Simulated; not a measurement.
# The substitutional impurity Fe_Si in SiC (P6_3mc) at charge 0, part 2 of 2

How does the lattice of SiC (P6_3mc) respond to Fe_Si at charge 0, and which states lie at the filling edge? The model is a cell of 108 host atoms with 1 Si taken out and 1 Fe put in.

Plane-wave PAW DFT, r2SCAN; relaxation and single points of a defect supercell.

So far: The structure; Relaxation, r2SCAN.

### 3. Levels and charges at this geometry

Level of this step: plane-wave PAW DFT, r2SCAN; single point of a neutral defect supercell on the structure relaxed with r2SCAN; PAW set soft_1.

Defect states can disperse in a cell of this size, so the energy is taken again at a 2×2×2 shifted mesh, on the relaxed structure. This run also reports how far each state near the gap is spread, and the spin density at the nuclei.

The sampling is now a 2×2×2 shifted mesh.

File q0_M2.point/input.yaml:

```yaml
crystal:
  checkpoint: "../q0_M2.relax.run"
  host: checkpoint
basis:
  ecutwfc: 500
  xc_grid: 2
hamiltonian:
  xc: r2scan
  pseudopotentials: { kind: paw, paw: { folder: soft_1 } }
kpoints:
  mp_grid: { grid: [2, 2, 2], shift: [0.5, 0.5, 0.5] }
magnetization:
  spin_polarized: true
  initial_magnetization: 2
  spin_locking: { lock_magnetization: hard }
scf:
  occupations: { method: fermi_dirac, width: 0.01 }
  max_iter: 80
output:
  forces: true
  eigenvalues: true
  charged_corrections:
    epsilon: [7.09, 7.09, 7.35]
    static_epsilon: [10.43, 10.43, 10.95]
    defect_position: [0.666667, 0.666667, 0.499722]
  eigenstates: { localisation: true }
  populations: true
  efg: {}
  band_densities: [{ bands: [v1, v1] }, { bands: [c1, c1] }]
  write_density: true
  write_potential: true
  volumetric_format: npy
checkpoint:
  read: "../q0_M2.relax.run"
  write: "../q0_M2.point.run"
  compress: false
  write_wavefunctions: false
  write_every: 100000
```

Command:

```
$ dft run input.yaml --threads 4 --pin off --max-ram 15073MiB --backend cpu --events-out ev --progress --plain --runs-dir out
```

Numbers of over 12 decimals in the logs are rounded to 6 here.

The log of the run:

```text
[...]
crystal.checkpoint: the structure is that of <dir>, a `relax` run, at its step 7: its result, under r2scan at a charge of 0 e; 108 atoms read, 0 with a starting moment; crystal.structure_sha256 for this input is
[...]
Crystal: 108 atoms, lattice volume = 1116.095 Å³
Basis set: ecut = 500 eV, 28399 PW (Γ), exchange–correlation on 144×144×240 points (8 copies of the dense FFT grid, shifted against one another)
Bands: 331, of which v1, the nominal top of the filled ones, is band 222 counted from 1 (221 counted from 0)
Symmetry: 1 space group operations
[...]
k-points: 4 of 8 (time reversal used)
[...]
Stability of the state it starts from, as read at its close in the collinear treatment: not read, because the mixer in use, unlike msr1, does not test its closes by its own steps (another_mixer); its run was given moments
Starting moments: Σ|m| = 2 μB on 108 of 108 sites; this step starts from the density that it was given
[...]
SCF iter  16: F=-51974.496239 eV  HF=-51974.496239 eV  |F-HF|=6.63e-8  |Δ(HF+E_count)|=   1.52e-7  Δρ=1.84e-6 (↑1.65e-6 ↓1.84e-6)  dr2=4.77e-8  dr2_τ=5.20e-10  dr2_m=3.38e-9  M=2.000 μB ∫|m|=2.692 μB  ethr=1.65e-11  ⟨swp⟩=10.1  Hψ=15174  notcnv=0
SCF 1 converged in 16 iterations: F = -51974.496239 eV  dr2 = 4.77e-8
[...]
this state was not tested for a lower state beside it, because the mixer in use, unlike msr1, does not test its closes by its own steps (another_mixer; see scf.mixing.algorithm and scf.lower_state_search)
SCF converged after 16 iterations
Magnetization: 2.0000 μB (223.0000 up, 221.0000 down)
Absolute magnetization: 2.6980 μB (∫|ρ↑−ρ↓|, with the PAW one-centre terms)
[...]
Per-site moments (μB) at R_I (Å): [(8.73977208861085e-6, 0.776448), (2.2714515810791526e-5, 0.775738), (0.000282995, 0.776248), [... 105 left out ...]
Free energy (F): -51974.496239 eV
[...]
Internal energy: -51974.495103 eV  (E = F + TS)
E sigma→0 (E₀):  -51974.495671 eV
Entropy (-TS):   -0.001136 eV (-0.011 meV/atom)
Fermi energy:    10.638716 (↑ 10.638716, ↓ 10.694983) eV
[...]
--- Forces (eV/Å), atoms counted from 1 ---
  atom   1  Si     0.04715891    -0.03396041     0.06295897
  atom   2  Si    -0.04063151     0.02854375    -0.01086298
  [... 26 atoms left out ...]
  atom  29  Si     0.14334826    -0.09295961    -0.06195790
  [... 20 atoms left out ...]
  atom  50  Si    -0.02511577     0.32703543    -0.05666277
  atom  51  Si     0.05136054     0.00473487     0.19462156
  [... 7 atoms left out ...]
  atom  59  C      0.20115703     0.13547792     0.17668912
  [... 11 atoms left out ...]
  atom  71  C     -0.09861437     0.05895029     0.22056859
  [... 17 atoms left out ...]
  atom  89  Si     0.20011729    -0.10534921    -0.11714704
  [... 8 atoms left out ...]
  atom  98  Si    -0.19687709    -0.12234492    -0.00563921
  [... 2 atoms left out ...]
  atom 101  Fe     0.14446356     0.01231855    -0.01572732
  [... 2 atoms left out ...]
  atom 104  C     -0.16674722    -0.18932986    -0.42217412
  [... 2 atoms left out ...]
  atom 107  C     -0.01620564    -0.25946032     0.53074847
  [... 1 atom left out ...]
  max |Σ_I F_I| component: 9.69e-2 eV/Å
--- PAW observables at the nuclei: V_zz in 10²¹ V/m², potentials from the cell's mean, atoms counted from 1 ---
  [... 56 lines on atoms farther from the defect left out ...]
  atom  29  Si V_zz =    +0.529941   η = 0.7832   by run symmetry: allowed
            electrostatic potential = -1361.497117 V   contact ρ = 12850.893747 e/Å³   contact ρ_s (e/Å³): all electrons +0.026249, valence +0.024795
  [... 40 lines on atoms farther from the defect left out ...]
  atom  50  Si V_zz =    +0.704587   η = 0.1060   by run symmetry: allowed
[...]
atom  51  Si V_zz =    +0.485407   η = 0.5467   by run symmetry: allowed
[...]
atom  59  C  V_zz =    +0.819937   η = 0.2621   by run symmetry: allowed
[...]
atom  71  C  V_zz =    +1.298238   η = 0.3028   by run symmetry: allowed
[...]
atom  89  Si V_zz =    +0.552959   η = 0.6347   by run symmetry: allowed
[...]
atom  98  Si V_zz =    +0.749724   η = 0.3798   by run symmetry: allowed
[...]
atom 101  Fe V_zz =   +15.769836   η = 0.3619   by run symmetry: allowed
[...]
atom 104  C  V_zz =    +0.587141   η = 0.8840   by run symmetry: allowed
[...]
atom 107  C  V_zz =    -0.417084   η = 0.9028   by run symmetry: allowed
[...]
--- Band table (eV; the first three rows and the last of 8) ---
[...]
[... further k-points left out ...]
--- Löwdin populations: 108 sites ---
  site symbol       q [e]    m [muB]
     0     Si      2.9326     0.0001
     1     Si      2.9320     0.0002
  [... 26 atoms left out ...]
    28     Si      2.9682     0.0058
  [... 20 atoms left out ...]
    49     Si      2.9446     0.0129
    50     Si      2.9684     0.0107
  [... 7 atoms left out ...]
    58      C      4.9298    -0.0777
  [... 11 atoms left out ...]
    70      C      4.8786    -0.1220
  [... 17 atoms left out ...]
    88     Si      2.9664     0.0084
  [... 8 atoms left out ...]
    97     Si      2.9489     0.0091
  [... 2 atoms left out ...]
   100     Fe     14.9750     2.0198
  [... 2 atoms left out ...]
   103      C      4.9558    -0.0122
  [... 2 atoms left out ...]
   106      C      4.9790     0.0058
  [... 1 atom left out ...]
  spilling = 0.009964 (of n_electrons = 444.000000)
--- Band densities, each state counted as filled ---
  window                                       electrons  max residual (eV)  cut levels
  bands: [v1, v1]                    1.000000 + 1.000000             3.1e-4           0
  bands: [c1, c1]                    1.000000 + 1.000000             3.6e-4           0
```

Run time: 12 min. Hardware: 4 threads of Arm Neoverse V2, shared host; peak memory 9.4 GiB.

Under r2SCAN at a 2×2×2 shifted mesh the largest force component on this structure is 0.53 eV/Å, so it isn't at rest in these settings.

From eigenstates.tsv, first k-point; energies on the run's zero. The participation number counts the atoms that a state is spread over, of 108; bands count from 0.

```
spin  band  energy (eV)  occupation  participation  largest share on  share
down   215        8.775        1.00           71.1                C8   0.03
down   216        8.904        1.00           74.5                C7   0.02
down   217        8.945        1.00           73.8               C94   0.02
down   218        9.011        1.00           74.8              C103   0.03
down   219        9.144        1.00           78.0               C10   0.02
down   220       10.264        1.00            1.8             Fe101   0.73
down   221       11.195        0.00            1.7             Fe101   0.76
down   222       11.441        0.00            5.2             Fe101   0.42
down   223       11.523        0.00            4.1             Fe101   0.48
down   224       12.099        0.00            4.8             Fe101   0.45
down   225       12.403        0.00           81.0             Fe101   0.04
  up   217        8.862        1.00           70.7             Fe101   0.04
  up   218        8.929        1.00           58.8             Fe101   0.07
  up   219        8.991        1.00           73.2              C103   0.03
  up   220        9.130        1.00           70.4             Fe101   0.05
  up   221        9.243        1.00            4.9             Fe101   0.44
  up   222       10.256        1.00            6.0             Fe101   0.35
  up   223       10.681        0.01            6.6             Fe101   0.32
  up   224       10.840        0.00            5.8             Fe101   0.36
  up   225       12.359        0.00           92.8              Si16   0.02
  up   226       12.413        0.00           86.6               Si4   0.02
  up   227       12.637        0.00           93.9              Si39   0.02
```

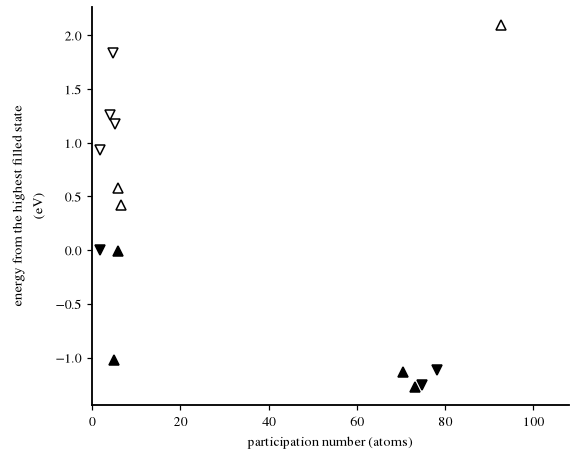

States next to the filling edge at the first k-point: energy against spread. Filled marks are occupied, open marks empty; triangles up and down are the spins.

Under r2SCAN at the first k-point of a 2×2×2 shifted mesh, the highest filled state is spin down, spread over 2 of 108 atoms, and the lowest empty one, 0.42 eV above it, is spin up, spread over 7 of 108 atoms.

Valence electrons by atom (Löwdin), nearest atoms first, with the excess over far atoms of the same element, which can also hold differences between inequivalent host sites (the log counts sites from 0):

```
 atom  distance from the centre (Å)  electrons  excess
Fe101                          0.02     14.975       -
 C104                          1.91      4.956  -0.021
  C71                          1.92      4.879  -0.098
  C59                          1.93      4.930  -0.047
 C107                          1.95      4.979   0.002
 Si89                          3.06      2.966   0.024
 Si29                          3.07      2.968   0.026
 Si98                          3.07      2.949   0.006
```

The largest moments in the atoms' spheres: Fe101 1.78, C71 -0.07, C59 -0.05, C104 -0.02, C107 -0.01, C35 -0.01 μB.

Contact couplings A = (2/3) μ0 ge μB gN μN ρs / (2S h), for each element's most abundant magnetic isotope:

```
atom  isotope  distance from the centre (Å)  contact spin density (e/Å³)  A (MHz)
Si53     29Si                          3.08                        0.317    -20.9
Si63     29Si                          3.08                        0.286    -18.9
 C71      13C                          1.92                       -0.213    -17.8
 Si5     29Si                          3.09                        0.249    -16.4
 C11      13C                          4.74                        0.143     11.9
Si65     29Si                          3.08                        0.178    -11.7
Si77     29Si                          3.09                        0.133     -8.8
 C59      13C                          1.93                       -0.104     -8.6
Si51     29Si                          3.08                        0.131     -8.6
Si98     29Si                          3.07                        0.117     -7.7
```

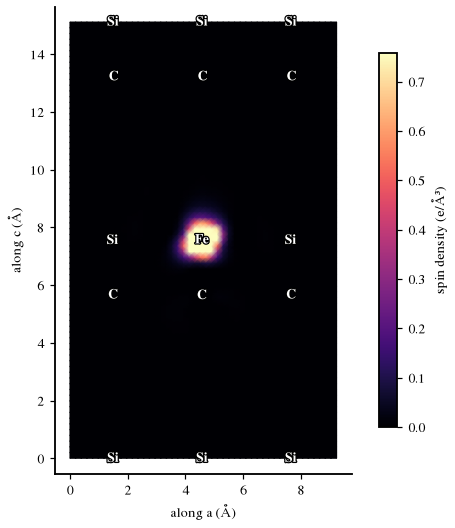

Spin density in the ac plane at fractional y = 0.667, through the centre, with atoms of Si and C and Fe within 0.45 Å of it.

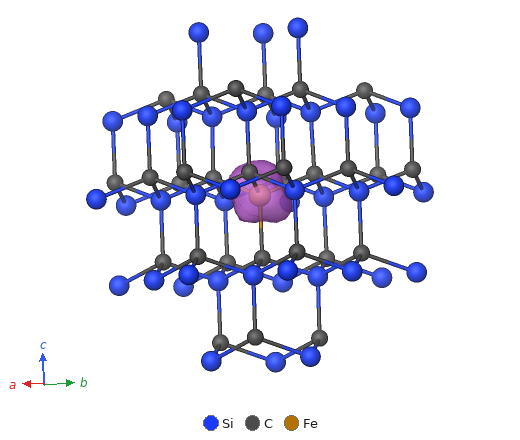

Surface of spin density = 0.076 e/Å³, which holds about 70 % of the integral of its size. Atoms within 5.5 Å of the centre are drawn.

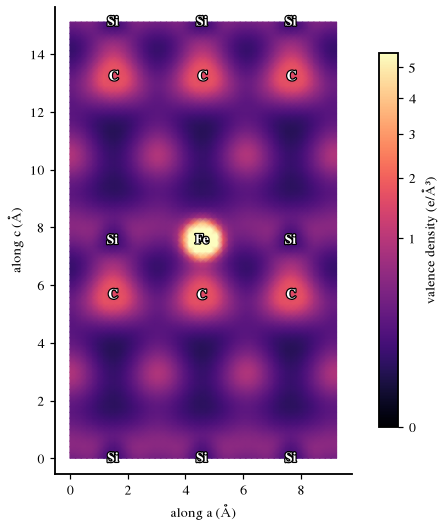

Valence density in the ac plane at fractional y = 0.667, through the centre, with atoms of Si and C and Fe within 0.45 Å of it. It is the smooth field of the valence electrons, not physical close to the nuclei. The colour scale is stretched toward low values.

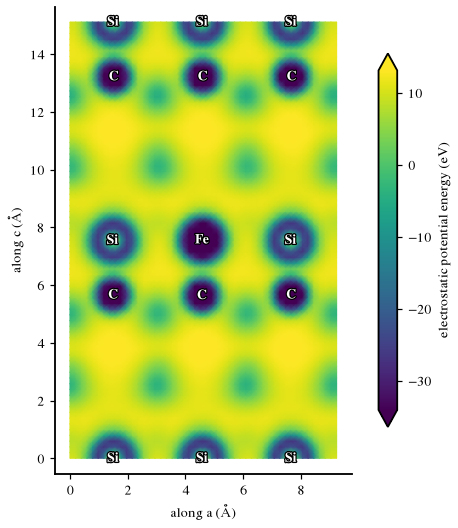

Electrostatic potential energy in the ac plane at fractional y = 0.667, through the centre, with atoms of Si and C and Fe within 0.45 Å of it. With pseudopotentials it is smooth inside the atoms' cores, unlike the true potential.

From the caveats of place-levels on the r2SCAN run of this state at a 2×2×2 shifted mesh, each cut to its opening words:

- charge 0 (2 μB): flagged: stability check not made

### 4. Results

```
charge                                                                 : 0
total moment                                                           : 2.00 μB, locked in the input
energy over the lowest state of this charge, uncorrected               : 0.45 eV
energy gained in the first finished relaxation of this state as set up : 3.62 eV, from the randomly displaced start
largest displacement from the ideal sites                              : 0.07 Å
neighbours of Fe101                                                    : C 1.91, C 1.93, C 1.94, C 1.94, Si 3.06, Si 3.07, Si 3.07, Si 3.07, Si 3.07, Si 3.08, Si 3.08, Si 3.08, Si 3.09, Si 3.09 Å
move of Fe101 off its site                                             : 0.01 Å
highest filled state at the first k-point                              : spin down, spread over 2 of 108 atoms
lowest empty state at the first k-point                                : 0.42 eV above it, spin up, spread over 7 of 108 atoms
largest moment in an atom's sphere                                     : 1.78 μB on Fe101
```

What this shows: At charge 0 the cell relaxes by 3.62 eV from its start (a figure that depends in part on that start) in its first finished relaxation; after the last one (r2SCAN) atoms stand up to 0.07 Å from the ideal sites; at the first k-point the highest filled state is spread over 2 of 108 atoms and the lowest empty one lies 0.42 eV above it. place-levels (r2SCAN) holds charge 0 at 0 μB (lowest) and 2 μB (0.45 eV over the lowest), and puts (+1/0) at 0.44 eV above the valence top, with a gap of 2.37 eV. Another run of this charge, with another spin or start, lies 0.45 eV lower under r2SCAN at a 2×2×2 shifted mesh, so this is not the ground state. The energy fell by 3.618 eV from the randomly displaced start; against the sites as typed, C107 ends farthest off, by 0.07 Å, once the mean shift is taken out. Keep in mind: r2SCAN makes the gap too small and tends to spread out bound carriers; force components of up to 0.53 eV/Å remain in a run at the final settings.

[Logs are printed without paths, hosts, clocks, repeated set-up lines and the standing remarks that a program may print on its own settings, such as how far it seeks lower states.]

[Hosts, paths, dates, database ids (printed as entryN), source tags and the programs' standing remarks are cut or masked in the printed files.]

[A defect's name tells the site on which it was built; relaxed atoms can leave that site.]

[For some hosts the program warned that the k-mesh of the response run may be too coarse for force constants and the static dielectric constant; such warnings are not shown here.]
